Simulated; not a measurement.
# The substitutional impurity I_Cl in SrCl2 (Fm-3m) at charge +1, part 3 of 3

Wanted: the geometry of I_Cl at charge +1 in SrCl2 (Fm-3m), and the states that it brings. We take a cell of 54 host atoms with 1 Cl taken out and 1 I put in.

Plane-wave PAW DFT, PBEsol; relaxation and single points of a defect supercell at fixed charge in a uniform background.

So far. Step 2 (Relaxing the atoms, PBEsol): After 60 cycles the residual stands at 4.7e-4, against 6.2e-4 at cycle 31 and a least value of 4.7e-4. The cap of 60 cycles in the input ended the loop.

### 4. Single point

Level of this step: plane-wave PAW DFT, PBEsol; single point of a charged defect supercell on the structure relaxed with PBEsol.

The relaxed structure is kept and the sampling changed to a 2×2×2 shifted mesh. This run also reports how far each state near the gap is spread, and the spin density at the nuclei.

The sampling is now a 2×2×2 shifted mesh.

qp1_M1.point/input.yaml

```yaml
crystal:
  checkpoint: "../qp1_M1.relax_smeared.run"
  host: checkpoint
total_charge: 1
basis:
  ecutwfc: 420
  xc_grid: 2
hamiltonian:
  xc: pbesol
kpoints:
  mp_grid: { grid: [2, 2, 2], shift: [0.5, 0.5, 0.5] }
magnetization:
  spin_polarized: true
  initial_magnetization: 1
  spin_locking: { lock_magnetization: hard }
scf:
  occupations: { method: fermi_dirac, width: 0.01 }
  max_iter: 60
output:
  forces: true
  eigenvalues: true
  charged_corrections:
    epsilon: 3.02
    static_epsilon: 7.8
    defect_position: [0.625, 0.416667, 0.416667]
  eigenstates: { localisation: true }
  populations: true
  efg: {}
checkpoint:
  read: "../qp1_M1.relax_smeared.run"
  write: "../qp1_M1.point.run"
  compress: false
  write_wavefunctions: false
  write_every: 100000
```

On the command line:

```bash
> dft run input.yaml --threads 4 --pin off --max-ram 7536MiB --backend cpu --events-out ev --progress --plain --runs-dir out
```

Numbers of over 12 decimals in the logs are rounded to 6 here.

Output:

```text
[...]
crystal.checkpoint: the structure is that of <dir>, a `relax` run, at its step 9: its result, under pbesol at a charge of 1 e; 54 atoms read, 0 with a starting moment; crystal.structure_sha256 for this input is
Sr, I: output.efg is read without spin–orbit coupling, which moves field gradients at and beside such atoms by some per cent and up to a factor of two; PAW files take it under magnetization.noncollinear and magnetization.spin_orbit
[...]
Crystal: 54 atoms, lattice volume = 1483.219 Å³
Basis set: ecut = 420 eV, 29085 PW (Γ), exchange–correlation on 144×200×200 points (8 copies of the dense FFT grid, shifted against one another)
Bands: 275, of which v1, the nominal top of the filled ones, is band 221 counted from 1 (220 counted from 0)
Symmetry: 1 space group operations
[...]
k-points: 4 of 8 (time reversal used)
[...]
Stability of the state it starts from, as read at its close in the collinear treatment: not read negative (Ritz values of 1 − χ₀K, real part plus size of imaginary part, from 1.0 to 1.4, by its mixing steps under no symmetry); [...]
Starting moments: Σ|m| = 1 μB on 54 of 54 sites; this step starts from the density that it was given
[...]
iter 1 solved again at ethr=3.77e-8 eV; its pass at ethr=3.10e-3 eV (dr2=1.66e-4 eV) is discarded
[...]
SCF iter   5: F=-107558.285414 eV  HF=-107558.285414 eV  |F-HF|=1.57e-8  |Δ(HF+E_count)|=   1.40e-7  Δρ=4.89e-7 (↑3.12e-7 ↓4.89e-7)  dr2=1.80e-8  dr2_m=3.23e-10  M=1.000 μB ∫|m|=1.067 μB  ethr=1.87e-11  ⟨swp⟩=4.2  Hψ=6459  notcnv=0
SCF 1 converged in 5 iterations: F = -107558.285414 eV  dr2 = 1.80e-8
[...]
SCF converged after 5 iterations
Magnetization: 1.0000 μB (221.0000 up, 220.0000 down)
Absolute magnetization: 1.0640 μB (∫|ρ↑−ρ↓|, with the PAW one-centre terms)
[...]
Per-site moments (μB) at R_I (Å): [(0.000164629, 1.215188), (0.0017593, 1.174046), (0.000100614, 1.223981), [... 51 left out ...]
Free energy (F): -107558.285414 eV
[...]
Internal energy: -107558.285414 eV  (E = F + TS)
E sigma→0 (E₀):  -107558.285414 eV
Fermi energy:    4.049129 (↑ 6.352698, ↓ 3.982678) eV
[...]
--- Forces (eV/Å), atoms counted from 1 ---
  atom   1  Sr    -0.00696859     0.00277334    -0.00097474
  atom   2  Cl     0.00109072     0.00336964     0.00052259
  [... 2 atoms left out ...]
  atom   5  Cl     0.00065224     0.00134232     0.00175798
  [... 5 atoms left out ...]
  atom  11  Cl    -0.00292258     0.00678801    -0.00065984
  [... 1 atom left out ...]
  atom  13  Sr    -0.00143318    -0.00134853    -0.00499602
  atom  14  Cl     0.01769707     0.00815728     0.00497824
  [... 14 atoms left out ...]
  atom  29  Cl    -0.00192884     0.00300030     0.00055336
  [... 2 atoms left out ...]
  atom  32  Cl     0.00552949    -0.00626740     0.00511068
  [... 7 atoms left out ...]
  atom  40  Sr    -0.00797447    -0.00135546    -0.00188592
  [... 1 atom left out ...]
  atom  42  I     -0.00957086    -0.00270472     0.00193090
  atom  43  Sr    -0.00268222    -0.00129095     0.00152600
  [... 5 atoms left out ...]
  atom  49  Sr    -0.00185021     0.01334694     0.00683196
  [... 5 atoms left out ...]
  max |Σ_I F_I| component: 1.07e-5 eV/Å
--- PAW observables at the nuclei: V_zz in 10²¹ V/m², potentials from the cell's mean, atoms counted from 1 ---
  [... 8 lines on atoms farther from the defect left out ...]
  atom   5  Cl V_zz =    -1.044308   η = 0.8389   by run symmetry: allowed
            electrostatic potential = -1775.200484 V   contact ρ = 24016.469778 e/Å³   contact ρ_s (e/Å³): all electrons -0.010111, valence -0.009344
  [... 10 lines on atoms farther from the defect left out ...]
  atom  11  Cl V_zz =    +9.973097   η = 0.2419   by run symmetry: allowed
[...]
atom  13  Sr V_zz =    -1.106185   η = 0.1052   by run symmetry: allowed
[...]
atom  14  Cl V_zz =    -1.187361   η = 0.9007   by run symmetry: allowed
[...]
atom  29  Cl V_zz =    -1.031408   η = 0.9946   by run symmetry: allowed
[...]
atom  32  Cl V_zz =   +11.268324   η = 0.2259   by run symmetry: allowed
[...]
atom  40  Sr V_zz =    -1.066049   η = 0.2168   by run symmetry: allowed
[...]
atom  42  I  V_zz =   +79.550994   η = 0.0064   by run symmetry: allowed
[...]
atom  43  Sr V_zz =    -0.645364   η = 0.8693   by run symmetry: allowed
[...]
atom  49  Sr V_zz =    -0.800309   η = 0.2901   by run symmetry: allowed
[...]
--- Charged-cell corrections in eV (Makov–Payne, q = +1.000 e, ε = 3.020 of the electrons, 7.800 with the ions) ---
[...]
E_corr1          = +0.586238  (monopole, q²α_M/2εL)
  F Makov-Payne    = n/a  (the rows are of the electrons' constant alone; dft place-levels tells what screens the charge)
[...]
--- Band table (eV; the first three rows and the last of 8) ---
[...]
[... further k-points left out ...]
--- Löwdin populations: 54 sites ---
  site symbol       q [e]    m [muB]
     0     Sr      8.3586     0.0001
     1     Cl      7.7019     0.0019
  [... 2 atoms left out ...]
     4     Cl      7.7145     0.0020
  [... 5 atoms left out ...]
    10     Cl      7.5849     0.1891
  [... 1 atom left out ...]
    12     Sr      8.3635    -0.0000
    13     Cl      7.7148     0.0026
  [... 14 atoms left out ...]
    28     Cl      7.7122     0.0018
  [... 2 atoms left out ...]
    31     Cl      7.5669     0.2134
  [... 7 atoms left out ...]
    39     Sr      8.3639     0.0001
  [... 1 atom left out ...]
    41      I     17.1936     0.5357
    42     Sr      8.3632    -0.0001
  [... 5 atoms left out ...]
    48     Sr      8.3636     0.0001
  [... 5 atoms left out ...]
  spilling = 0.008502 (of n_electrons = 441.000000)
```

The job ended after 3.4 min (4 threads of Arm Neoverse V2, shared host; peak memory 5.1 GiB).

Under PBEsol at a 2×2×2 shifted mesh the largest force component on this structure is 0.02 eV/Å.

From eigenstates.tsv, first k-point; energies on the run's zero. The participation number counts the atoms that a state is spread over, of 54; bands count from 0.

```tsv
spin	band	energy (eV)	occupation	participation	largest share on	share
down	214	3.174	1.00	24.3	Cl30	0.08
down	215	3.227	1.00	26.2	Cl23	0.07
down	216	3.297	1.00	27.8	Cl3	0.06
down	217	3.317	1.00	27.7	Cl47	0.06
down	218	3.614	1.00	6.4	I42	0.34
down	219	3.627	1.00	6.4	I42	0.34
down	220	4.304	0.00	3.2	I42	0.47
down	221	9.010	0.00	52.9	Cl15	0.03
down	222	9.131	0.00	30.2	Sr13	0.09
down	223	9.136	0.00	31.8	Sr40	0.09
down	224	9.197	0.00	35.8	Sr49	0.07
up	215	3.220	1.00	25.6	Cl23	0.07
up	216	3.286	1.00	27.8	Cl3	0.06
up	217	3.307	1.00	27.9	Cl47	0.06
up	218	3.537	1.00	8.4	I42	0.28
up	219	3.552	1.00	8.6	I42	0.28
up	220	3.799	1.00	3.8	I42	0.42
up	221	9.003	0.00	52.8	Cl15	0.03
up	222	9.107	0.00	30.7	Sr13	0.08
up	223	9.116	0.00	28.4	Sr40	0.10
up	224	9.188	0.00	34.3	Sr49	0.08
up	225	9.226	0.00	41.6	Sr49	0.06
```

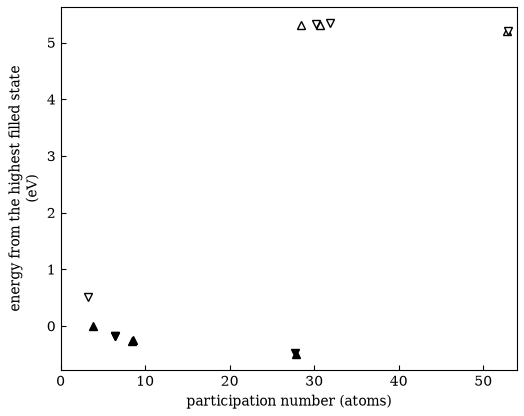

States next to the filling edge at the first k-point: energy against spread. Filled marks are occupied, open marks empty; triangles up and down are the spins.

Under PBEsol at the first k-point of a 2×2×2 shifted mesh, the highest filled state is spin up, spread over 4 of 54 atoms, and the lowest empty one, 0.50 eV above it, is spin down, spread over 3 of 54 atoms.

Löwdin populations of the atoms near the centre, and their excess over far atoms of the same element, which can also hold differences between inequivalent host sites (the log counts sites from 0):

```tsv
atom	distance from the centre (Å)	electrons	excess
I42	0.04	17.194	-
Cl32	3.08	7.567	-0.143
Cl11	3.09	7.585	-0.125
Sr40	3.23	8.364	0.005
Sr13	3.26	8.364	0.005
Sr49	3.28	8.364	0.005
Sr43	3.29	8.363	0.005
Cl29	3.49	7.712	0.003
```

The largest moments in the atoms' spheres: I42 0.40, Cl32 0.20, Cl11 0.18, Cl9 0.01, Cl21 0.01, Cl14 0.00 μB.

Contact couplings A = (2/3) μ0 ge μB gN μN ρs / (2S h), for each element's most abundant magnetic isotope:

```tsv
atom	isotope	distance from the centre (Å)	contact spin density (e/Å³)	A (MHz)
Cl32	35Cl	3.08	0.642	41.7
I42	127I	0.04	-0.297	-39.6
Cl11	35Cl	3.09	0.583	37.9
Cl9	35Cl	6.71	0.0347	2.3
Cl21	35Cl	6.72	0.0310	2.0
Cl14	35Cl	3.50	-0.0102	-0.7
Cl5	35Cl	3.51	-0.0101	-0.7
Cl38	35Cl	3.52	-0.0101	-0.7
Cl29	35Cl	3.49	-0.0101	-0.7
Sr43	87Sr	3.29	-0.0152	0.4
```

From the caveats of place-levels on the PBEsol run of this state at a 2×2×2 shifted mesh, each cut to its opening words:

- charge +1 (1 μB): it parts from the run at its places by a charge that spreads by about 1.6 Å along one vector (1.4 Å or more is wide), by its potential at epsilon 3.02, taken [...]
- charge +1 (1 μB): its alignment with the host at atomic sites is doubtful: the mean over the far sites moves by -0.0511 eV from their farther parts to their nearer, more than [...]
- charge +1 (1 μB): its displacements don't fall off away from the defect: farther atoms stand 0.062 Å off the host's places
- charge +1 (1 μB): flagged: stability check not made

### 5. What came out

* charge: +1
* total moment: 1.00 μB, locked in the input
* energy gained in the first finished relaxation of this state as set up: 1.02 eV, from the randomly displaced start
* largest displacement from the ideal sites: 0.37 Å
* neighbours of I42: Cl 3.06, Cl 3.11, Sr 3.26, Sr 3.26, Sr 3.26, Sr 3.27 Å
* correction by place-levels, image charge and alignment (PBEsol): 0.34 eV
* move of I42 off its site: 0.04 Å
* highest filled state at the first k-point: spin up, spread over 4 of 54 atoms
* lowest empty state at the first k-point: 0.50 eV above it, spin down, spread over 3 of 54 atoms
* largest moment in an atom's sphere: 0.40 μB on I42
* largest contact hyperfine coupling: 42 MHz (35Cl, Cl32)

At charge +1 the cell relaxes by 1.02 eV from its start (a figure that depends in part on that start) in its first finished relaxation; after the last one (PBEsol) atoms stand up to 0.37 Å from the ideal sites; at the first k-point the highest filled state is spread over 4 of 54 atoms and the lowest empty one lies 0.50 eV above it. place-levels (PBEsol) holds charge +1 at 1 μB, and puts (+1/0) at 0.29 eV above the valence top, with a gap of 5.25 eV. The energy fell by 1.016 eV from the randomly displaced start; against the sites as typed, Cl32 ends farthest off, by 0.37 Å, once the mean shift is taken out. Against a neutral run at the same places, place-levels reads the difference in charge as wide (1.56 Å where it is widest against the cell, wide from 1.38 Å); the carrier so read can be that of either run. Fixed occupations did not converge here, and a width of 0.01 eV did. Limits: PBEsol makes the gap too small and tends to spread out bound carriers; spin–orbit coupling, which can matter with heavy atoms, is left out.

[Logs are printed without paths, hosts, clocks, repeated set-up lines and the standing remarks that a program may print on its own settings, such as how far it seeks lower states.]

[Hosts, paths, dates, database ids (printed as entryN), source tags and the programs' standing remarks are cut or masked in the printed files.]

[A defect's name tells the site on which it was built; relaxed atoms can leave that site.]

[For some hosts the program warned that the k-mesh of the response run may be too coarse for force constants and the static dielectric constant; such warnings are not shown here.]
